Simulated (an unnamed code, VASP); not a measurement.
# SO2 in two plane-wave programs

One calculation is typed for both programs; each brings its own data sets and cutoff. How far apart do they land?

Method: plane waves, with VASP 6.6.1 beside it; single point at LDA, in the unnamed code.

## 1. Starting point

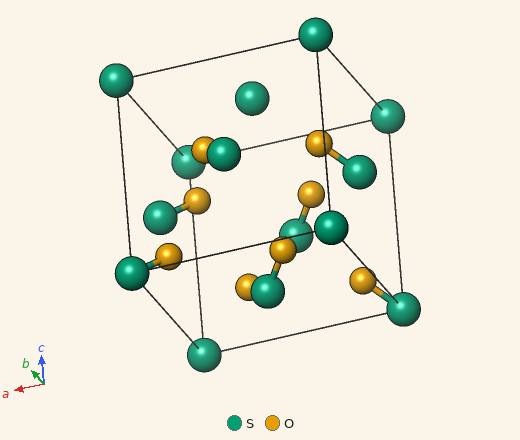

The cell as given, from a free direction (sulfur teal, oxygen orange). This picture shows the conventional cell, with its axes. Bonds to atoms that aren't drawn are left out. Some periodic images of atoms are drawn too.

## 2. The unnamed code: single point, LDA

The unnamed code runs on its default PAW (the set named soft_2) files.

A single point gives forces, pressure and levels at one fixed geometry, so differences don't come from the geometry; what else differs is listed under the comparison.

The input, input.yaml:

```yaml
crystal:
  lattice:
    - [6.07, 0.0, 0.0]
    - [0.0, 2.97, 3.07]
    - [0.0, -2.97, 3.07]
  atoms:
    - { symbol: S, position: [0.5, 0.5, 0.5] }
    - { symbol: S, position: [0.0, 0.0, 0.0] }
    - { symbol: O, position: [0.64, 0.468, 0.768] }
    - { symbol: O, position: [0.36, 0.768, 0.468] }
    - { symbol: O, position: [0.86, 0.968, 0.268] }
    - { symbol: O, position: [0.14, 0.268, 0.968] }
hamiltonian:
  xc: lda
  pseudopotentials: { kind: paw }
kpoints:
  mp_grid: { grid: [3, 5, 5] }
scf:
  occupations: { method: gaussian, width: 0.01 }
  n_extra_bands: 5
output:
  forces: true
  stress: true
  eigenvalues: true
  write_density: true
  write_potential: true
  elf: true
  volumetric_format: npy
```

On the command line:

```
dft run input.yaml --threads 4 --pin off --max-ram 9216MiB --backend cpu --events-out ev --progress --plain --runs-dir out
```

Numbers of over 12 decimals in the logs are rounded to 6 here.

The log of the run:

```text
scf.n_extra_bands = 5 over 18 filled bands (N_el = 36.0): the run solves 23 bands
Engine: dft, x86_64-unknown-linux-gnu
Pseudopotentials: kind: paw
Pseudopotential: S, paw, valence charge 6, recommended cutoff 420 eV (normal), S.paw
Pseudopotential: O, paw, valence charge 6, recommended cutoff 420 eV (normal), O.paw
Functional definition: SPW92
  exchange = slater_x
  correlation = pw_c
Crystal: 6 atoms, lattice volume = 110.691 Å³
Basis set: ecut = 420 eV, 2167 PW (Γ)
Bands: 23, of which v1, the nominal top of the filled ones, is band 18 counted from 1 (17 counted from 0)
Symmetry: 4 space group operations
Space group: Aea2 (ITA 41), of the structure as read, at distance tolerance 4.8e-5 Å
k-points: 18 of 75 (time reversal used)
Non-local potential: S, projectors of the file, l = 0: 2, l = 1: 2, l = 2: 2
Non-local potential: O, projectors of the file, l = 0: 2, l = 1: 2, l = 2: 1
PAW form: soft (Blöchl's): semilocal exchange-correlation on the pseudo side does not see the compensation charge
PAW frozen core: S, regenerated for the run's functional, and the local potential with it (the file was generated under x = pbe(κ = 0.804, μ = 0.219515), c = pbe(β = 0.066725))
PAW frozen core: O, regenerated for the run's functional, and the local potential with it (the file was generated under x = pbe(κ = 0.804, μ = 0.219515), c = pbe(β = 0.066725))
PAW one-centre angular grid: S, 110 points (default); XC on 64 Gauss nodes
PAW one-centre angular grid: O, 110 points (default); XC on 64 Gauss nodes
Initial density: superposition of atomic densities (neutral atoms: chi_scale 0, normalization atom), corrected by the library's trained network
Initial wavefunctions: pseudopotential atomic-orbital guess
Functional: x = slater, c = lda
SCF iter   1: F=—  HF=-3955.582441 eV  |F-HF|=—  |Δ(HF+E_count)|=         —  Δρ=1.34e-2  dr2=1.59e-1  ethr=1.77e-3  ⟨swp⟩=6.7  Hψ=2358  notcnv=0
preconditioner: auto → Resta (q_TF=auto, 2.263 Å⁻¹)  ε∞=3.5  [insulator: Δε(μ)=2.716 eV  Ē_g=13.336 eV  σ=0.010 eV  W_gap=1.00  n_scr=20 (ndim 8)  ℏωp=21.2 eV  f_vac=0.146  D(μ)=0.00/eV (n_scr^D=0)  ε∞_Penn≈3.5]
SCF iter   2: F=—  HF=-3955.542993 eV  |F-HF|=—  |Δ(HF+E_count)|=   3.94e-2  Δρ=5.23e-3  dr2=1.61e-2  ethr=4.42e-4  ⟨swp⟩=2.2  Hψ=848  notcnv=0  defer=18
SCF iter   3: F=—  HF=-3955.539236 eV  |F-HF|=—  |Δ(HF+E_count)|=   3.76e-3  Δρ=2.29e-3  dr2=3.32e-3  ethr=4.47e-5  ⟨swp⟩=2.3  Hψ=711  notcnv=0  defer=18
SCF iter   4: F=—  HF=-3955.538533 eV  |F-HF|=—  |Δ(HF+E_count)|=   7.03e-4  Δρ=3.49e-4  dr2=1.51e-4  ethr=9.22e-6  ⟨swp⟩=2.4  Hψ=720  notcnv=0  defer=18
SCF iter   5: F=—  HF=-3955.538577 eV  |F-HF|=—  |Δ(HF+E_count)|=   4.43e-5  Δρ=1.19e-4  dr2=1.36e-5  ethr=4.20e-7  ⟨swp⟩=2.5  Hψ=718  notcnv=0  defer=18
SCF iter   6: F=—  HF=-3955.538580 eV  |F-HF|=—  |Δ(HF+E_count)|=   2.86e-6  Δρ=3.49e-5  dr2=1.28e-6  ethr=3.78e-8  ⟨swp⟩=2.8  Hψ=667  notcnv=0  defer=18
SCF iter   7: F=-3955.538581 eV  HF=-3955.538581 eV  |F-HF|=2.66e-8  |Δ(HF+E_count)|=   8.87e-7  Δρ=5.69e-6  dr2=3.41e-8  ethr=2.78e-10  ⟨swp⟩=12.8  Hψ=3295  notcnv=0
SCF 1 converged in 7 iterations: F = -3955.538581 eV  dr2 = 3.41e-8
  greatest PAW one-centre occupation: 0.880 electrons in one spin orbital (limit 2), on the O atom at site 5 (counted from 0), in its partial waves of l = 0
SCF converged after 7 iterations
Free energy (F): -3955.538581 eV
Harris-Foulkes:  -3955.538581 eV  (|F-HF|=2.66e-8)
Internal energy: -3955.538581 eV  (E = F + TS)
E sigma→0 (E₀):  -3955.538581 eV
Fermi energy:    1.131464 eV
--- Per-component energies (eV) ---
  E_band       = -277.357755
  E_kinetic    = 913.578656
  E_local      = -2477.584756  (includes V_loc(G=0)·N_el)
  E_nonlocal   = 261.030273
  E_hartree    = 862.921056
  E_xc         = -475.860604
  E_vxc        = -539.855940  (∫ρ·V_xc dr)
  E_paw        = -1727.542189  (= ΣΔE_a)
  E_vpaw       = -160.378733  (= ΣTr[D̂ρ^β])
  E_aug_tail   = 0.009872  (compensation charges beyond the density's cutoff)
  E_ewald      = -1312.784970
  E_core_change = 0.694081  (= ΣΔE_core)
  E_smearing   = -0.000000  (= −TS)
  E_closure    = -0.000000  (closes the sum)
  Σ components = -3955.538581   (vs F -3955.538581, Δ=0.00e0)
--- Forces (eV/Å), atoms counted from 1 ---
  atom   1  S      0.00000000    -0.00000000    -1.37016284
  atom   2  S      0.00000000    -0.00000000    -1.37016284
  atom   3  O      0.49531643    -0.52277076     0.68508421
  atom   4  O     -0.49531643     0.52277076     0.68508421
  atom   5  O     -0.49531643    -0.52277076     0.68508421
  atom   6  O      0.49531643     0.52277076     0.68508421
  max |Σ_I F_I| component: 1.11e-5 eV/Å
--- Stress (GPa, compression-positive) ---
        0.852006      -0.000000       0.000000
       -0.000000       1.075096      -0.000000
        0.000000      -0.000000       1.665071
  P = ⅓ Tr σ = 1.1974 GPa (11.974 kbar)
--- Band table (eV; the first three rows and the last of 18) ---
  k-point 0: bands = [... 14 lower, -1.8176, -1.5738, -1.4248, -0.8406, 2.5196, 2.8991, 6.5729, 7.8917, ... 1 higher]
  k-point 1: bands = [... 14 lower, -1.8142, -1.6746, -1.1613, -0.7884, 2.6587, 2.9290, 6.6726, 7.9179, ... 1 higher]
  k-point 2: bands = [... 14 lower, -1.7886, -1.7372, -0.8300, -0.7211, 2.9494, 3.0246, 6.9891, 7.5410, ... 1 higher]
  k-point 17: bands = [... 14 lower, -1.7024, -1.5448, -0.4675, -0.3510, 3.1917, 3.3020, 6.4934, 7.6383, ... 1 higher]
```

Elapsed: 1.4 s, on 4 threads of AMD EPYC 7B13 (Zen 3), shared host; peak memory 0.42 GiB; 5 s of CPU time.

In the SCF lines HF is the Harris–Foulkes energy and dr2 the Hartree energy of the density residual, in eV; the loop may stop once dr2 is under the threshold and the program's other checks hold. Hψ counts applications of the Hamiltonian.

The run ends at a pressure of 1.20 GPa, with forces up to 1.4 eV/Å.

## 3. VASP: single point, LDA

The same cell, functional (in two slightly different forms), mesh and smearing now go to VASP, with its own data sets and cutoff.

Lines of VASP's logs that name or quote its potential files are left out.

The input, INCAR:

```
SYSTEM = SO2
PREC = Accurate
ENCUT = 520
EDIFF = 1E-07
NELM = 100
ISMEAR = 0
SIGMA = 0.01
LREAL = .FALSE.
ALGO = Normal
GGA = CA
NBANDS = 24
LORBIT = 11
LWAVE = .FALSE.
LCHARG = .FALSE.
KPAR = 2
```

The input, POSCAR:

```
SO2
1.0
    6.0700000000      0.0000000000      0.0000000000
    0.0000000000      2.9700000000      3.0700000000
    0.0000000000     -2.9700000000      3.0700000000
S O
2 4
Direct
    0.5000000000      0.5000000000      0.5000000000
    0.0000000000      0.0000000000      0.0000000000
    0.6400000000      0.4680000000      0.7680000000
    0.3600000000      0.7680000000      0.4680000000
    0.8600000000      0.9680000000      0.2680000000
    0.1400000000      0.2680000000      0.9680000000
```

The input, KPOINTS:

```
Automatic mesh
0
Gamma
3 5 5
0 0 0
```

PAW data sets: S and O (PBE family, release 64).

On the command line:

```
mpirun -np 2 vasp_std
```

The log of the run:

```text
[banner, memory and clock lines left out]
running    2 mpi-ranks, on    1 nodes
 distrk:  each k-point on    1 cores,    2 groups
 distr:  one band on    1 cores,    1 groups

 POSCAR found type information on POSCAR S O
 POSCAR found :  2 types and       6 ions
|                                                                             |
|               ----> ADVICE to this user running VASP <----                  |
|                                                                             |
|     You enforced a specific xc type in the INCAR file but a different       |
|     [... a line on the potential file left out ...]
|     I HOPE YOU KNOW WHAT YOU ARE DOING!                                     |
|                                                                             |

 LDA part: xc-table for (Slater(with rela. corr.)+CA(PZ))
 , standard interpolation
 POSCAR, INCAR and KPOINTS ok, starting setup
 FFT: planning ... GRIDC
 FFT: planning ... GRID_SOFT
 FFT: planning ... GRID
 WAVECAR not read
 entering main loop
       N       E                     dE             d eps       ncg     rms          rms(c)
DAV:   1     0.235091361328E+03    0.23509E+03   -0.18142E+04   864   0.132E+03
DAV:   2    -0.259676000998E+02   -0.26106E+03   -0.25533E+03  1080   0.294E+02
DAV:   3    -0.427605630777E+02   -0.16793E+02   -0.16708E+02  1128   0.832E+01
DAV:   4    -0.429307109854E+02   -0.17015E+00   -0.16991E+00  1064   0.923E+00
DAV:   5    -0.429338032454E+02   -0.30923E-02   -0.30918E-02  1120   0.117E+00    0.529E+01
DAV:   6    -0.379742288713E+02    0.49596E+01   -0.20758E+01   928   0.328E+01    0.275E+01
DAV:   7    -0.378725775599E+02    0.10165E+00   -0.21778E+00  1040   0.109E+01    0.120E+01
DAV:   8    -0.378278302840E+02    0.44747E-01   -0.11456E-01  1104   0.257E+00    0.979E-01
DAV:   9    -0.378209780060E+02    0.68523E-02   -0.39140E-02  1120   0.141E+00    0.474E-01
DAV:  10    -0.378207257015E+02    0.25230E-03   -0.28388E-03  1056   0.446E-01    0.142E-01
DAV:  11    -0.378206508322E+02    0.74869E-04   -0.17893E-04  1112   0.117E-01    0.239E-02
DAV:  12    -0.378206498468E+02    0.98545E-06   -0.48652E-05  1136   0.410E-02    0.149E-02
DAV:  13    -0.378206487190E+02    0.11278E-05   -0.43563E-06  1096   0.160E-02    0.560E-03
DAV:  14    -0.378206487782E+02   -0.59214E-07   -0.10324E-06  1080   0.637E-03    0.146E-03
DAV:  15    -0.378206487743E+02    0.38390E-08   -0.21564E-08   624   0.118E-03
   1 F= -.37820649E+02 E0= -.37820649E+02  d E =-.223913E-37
```

From OUTCAR (step 3):

```text
ion  position               nearest neighbor table
   1  0.500  0.500  0.500-   3 1.43   4 1.43
   2  0.000  0.000  0.000-   5 1.43   6 1.43
   3  0.640  0.468  0.768-   1 1.43
   4  0.360  0.768  0.468-   1 1.43
   5  0.860  0.968  0.268-   2 1.43
   6  0.140  0.268  0.968-   2 1.43

  LATTYP: Found a base centered orthorhombic cell.
 ALAT       =     5.9400000000
 B/A-ratio  =     1.0336700337
 C/A-ratio  =     1.0218855219

 Subroutine GETGRP returns: Found  4 space group operations
 (whereof  2 operations were pure point group operations)

The static configuration has the point symmetry C_2 .
 The point group associated with its full space group is C_2v.

 Found     18 irreducible k-points:

   k-points           NKPTS =     18   k-points in BZ     NKDIM =     18   number of bands    NBANDS=     24

   dimension x,y,z NGX =    48 NGY =   32 NGZ =   32
   dimension x,y,z NGXF=    96 NGYF=   64 NGZF=   64

   ENCUT  =  520.0 eV  38.22 Ry    6.18 a.u.  11.29  7.94  7.94*2*pi/ulx,y,z

   NELECT =      36.0000    total number of electrons

 k-points in reciprocal lattice and weights: Automatic mesh
   0.00000000  0.00000000  0.00000000       0.013
   0.33333333  0.00000000  0.00000000       0.027
   0.00000000  0.20000000  0.00000000       0.053
   0.33333333  0.20000000  0.00000000       0.107
   0.00000000  0.40000000 -0.00000000       0.053
   0.33333333  0.40000000 -0.00000000       0.107
   0.00000000  0.20000000  0.20000000       0.027
   0.33333333  0.20000000  0.20000000       0.053
   0.00000000  0.40000000  0.20000000       0.053
[...]
0.00000000 -0.40000000  0.40000000       0.027
   0.33333333 -0.40000000  0.40000000       0.053

 average (electrostatic) potential at core
       1 -94.0142       2 -94.0142       3 -75.6706       4 -75.6706       5 -75.6706
       6 -75.6706

 E-fermi :  -1.4670

 k-point     1 :       0.0000    0.0000    0.0000
  band No.  band energies     occupation
    ...
     14      -3.3421      2.00000
     15      -3.0735      2.00000
     16      -2.8345      2.00000
     17      -2.7065      2.00000
     18      -2.1321      2.00000
     19       1.2028      0.00000
     20       1.5855      0.00000
     21       5.3054      0.00000
     22       6.6484      0.00000
     23       7.3260      0.00000
    ...

 k-point     2 :       0.3333    0.0000    0.0000
  band No.  band energies     occupation
    ...
     14      -3.5255      2.00000
     15      -3.3014      2.00000
     16      -3.0999      2.00000
     17      -2.3765      2.00000
     18      -2.1494      2.00000
     19       1.2732      0.00000
     20       1.4719      0.00000
     21       5.8725      0.00000
     22       6.6351      0.00000
     23       7.1642      0.00000
    ...

 k-point     3 :       0.0000    0.2000    0.0000
  band No.  band energies     occupation
    ...
     14      -3.3848      2.00000
     15      -3.0712      2.00000
     16      -2.9397      2.00000
     17      -2.4418      2.00000
     18      -2.0808      2.00000
     19       1.3424      0.00000
     20       1.6154      0.00000
     21       5.4097      0.00000
     22       6.6829      0.00000
     23       7.0060      0.00000
    ...

  Total        0.1761313      0.3078229      0.9631153      0.0000000      0.0000000      0.0000000
  in kB        2.5493740      4.4555160     13.9404044      0.0000000      0.0000000      0.0000000
  external PRESSURE =       6.9817648 kB  Pullay stress =       0.0000000 kB

  energy-cutoff  :      520.00
  volume of cell :      110.69
      direct lattice vectors                 reciprocal lattice vectors
     6.070000000  0.000000000  0.000000000     0.164744646  0.000000000  0.000000000
     0.000000000  2.970000000  3.070000000     0.000000000  0.168350168  0.162866450
     0.000000000 -2.970000000  3.070000000     0.000000000 -0.168350168  0.162866450

 POSITION                                       TOTAL-FORCE (eV/Angst)
 -----------------------------------------------------------------------------------
      3.03500      0.00000      3.07000         0.000000      0.000000     -1.373432
      0.00000      0.00000      0.00000         0.000000      0.000000     -1.373432
      3.88480     -0.89100      3.79452         0.434061     -0.459761      0.686716
      2.18520      0.89100      3.79452        -0.434061      0.459761      0.686716
      5.22020      2.07900      3.79452        -0.434061     -0.459761      0.686716
      0.84980     -2.07900      3.79452         0.434061      0.459761      0.686716
 -----------------------------------------------------------------------------------
    total drift:                                0.000000      0.000001      0.000425

  FREE ENERGIE OF THE ION-ELECTRON SYSTEM (eV)
  ---------------------------------------------------
  free  energy   TOTEN  =       -37.8206487743 eV

  energy  without entropy=      -37.8206487743  energy(sigma->0) =      -37.82064877

 total charge
# of ion       s       p       d       tot
------------------------------------------
    1        1.376   2.207   0.000   3.583
    2        1.376   2.207   0.000   3.583
    3        1.597   3.488   0.000   5.085
    4        1.597   3.488   0.000   5.085
    5        1.597   3.488   0.000   5.085
    6        1.597   3.488   0.000   5.085
--------------------------------------------------
tot          9.138  18.367   0.000  27.505

[... 3 further parts left out ...]
```

The run ends at a pressure of 0.70 GPa, with forces up to 1.4 eV/Å.

## 4. Differences

Known differences besides the PAW data sets themselves: the two LDA forms differ slightly; the cutoff is 420 eV in the unnamed code and 520 eV in VASP; the unnamed code makes its cores anew for this functional, VASP keeps those of its PBE data sets. Total energies have different zeros and are not compared.

Both answers:

```csv
quantity,unnamed code,VASP,difference
pressure (GPa),1.20,0.70,+0.50
gap on the k mesh (eV),2.776,2.758,+0.018
```

Forces (eV/Å; atoms numbered as in POSCAR):

```csv
atom,"unnamed code x, y, z","VASP x, y, z"
S1,"0.000, 0.000, -1.370","0.000, 0.000, -1.373"
S2,"0.000, 0.000, -1.370","0.000, 0.000, -1.373"
O3,"0.495, -0.523, 0.685","0.434, -0.460, 0.687"
O4,"-0.495, 0.523, 0.685","-0.434, 0.460, 0.687"
O5,"-0.495, -0.523, 0.685","-0.434, -0.460, 0.687"
O6,"0.495, 0.523, 0.685","0.434, 0.460, 0.687"
```

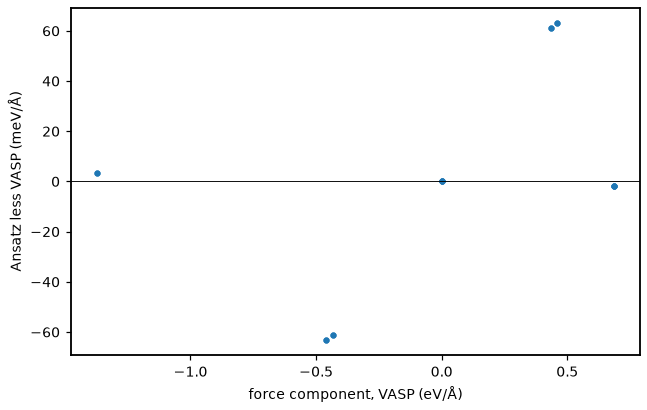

Difference of the force components against their size.

The forces differ by 41 meV/Å r.m.s., which is 6.5 % of the r.m.s. force of 0.64 eV/Å (both taken over all components). The unnamed code's pressure holds a Pulay correction of 0.60 GPa; VASP's holds none.

## 5. What moves the difference

The difference is large enough to ask for its cause, so further runs change the set-up of one program at a time, as the table lists.

```csv
run,r.m.s. force difference (% of the r.m.s. force)
as above,6.5
"cores kept as stored, as VASP does, whose cores stay as stored",9.3
The unnamed code's larger PAW set (cutoff 900 eV),7.4
norm-conserving potentials (cutoff 1143 eV),21
```

Wall times of the further runs, in the table's order: the unnamed code 1.1 s, the unnamed code 3.6 s and the unnamed code 3.4 s, on 4 threads of AMD EPYC 7B13 (Zen 3), shared host.

## 6. Summary of results

* r.m.s. force difference (single point, LDA): 6.5 % of the r.m.s. force

In words: The r.m.s. force difference is 6.5 % of the r.m.s. force (single point, LDA), beyond the 3 % picked in this series as the mark of a large difference. For single point, LDA: no further run halves the r.m.s. force difference (one raises it to 21 % of the r.m.s. force); only the unnamed code's side was varied. 1 further run on this material is not shown. Differences of this kind measure data sets and numerical settings, not the functional's error against experiment.

[Lines on the potential files, build, host, timing and source positions are cut from VASP's logs without a mark.]

[Logs are printed without paths, hosts, clocks, repeated set-up lines and the standing remarks that a program may print on its own settings, such as how far it seeks lower states.]

[Hosts, paths, dates, database ids (printed as entryN), source tags and the programs' standing remarks are cut or masked in the printed files.]
